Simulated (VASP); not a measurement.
# The band structure of CdS by LDA, PBE and r²SCAN

Hawleyite (CdS), cubic, space group F4̄3m (No. 216), with a = 5.833 Å. The same cell and path were run with LDA, PBE and r²SCAN in VASP. Each set has its zero at its own valence-band top.

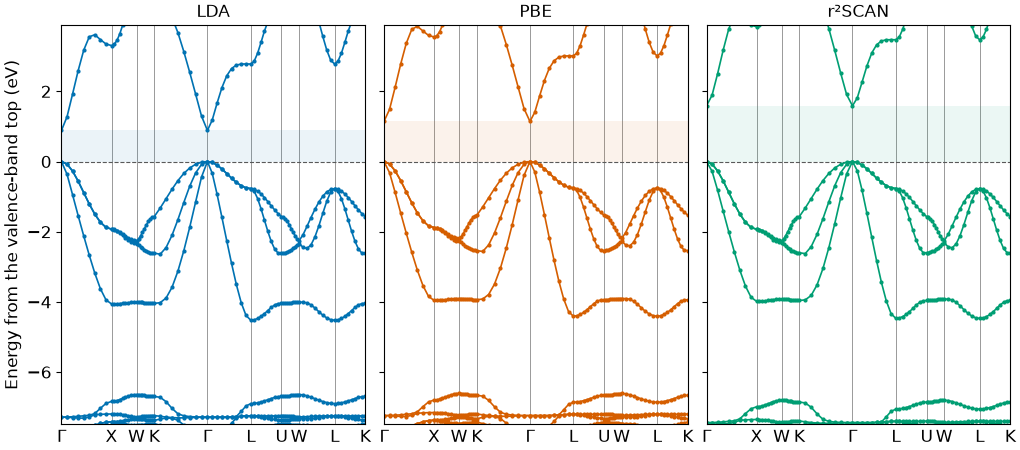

| functional | gap on the path (eV) | smallest vertical gap (eV) | valence top | conduction bottom |
| --- | --- | --- | --- | --- |
| LDA | 0.89 | 0.89 | Γ | Γ |
| PBE | 1.14 | 1.14 | Γ | Γ |
| r²SCAN | 1.59 | 1.59 | Γ | Γ |

r²SCAN gives the widest gap on this path, 1.59 eV, and LDA the narrowest, 0.89 eV: 0.70 eV apart. Both band edges stay at the same points. The run leaves out spin–orbit coupling, which splits some of these bands by up to a few tenths of an eV.

Values given without a source come from calculations.

Wall times of the underlying runs (VASP, SCF and bands, CdS, 2 atoms, k-mesh 6×6×6, cutoff 350 eV), all on 4 MPI ranks of AMD EPYC 9R45 (Zen 5), shared host:

| level | wall time |
| --- | --- |
| LDA | 5.8 s |
| PBE | 6.4 s |
| r2SCAN | 26 s |
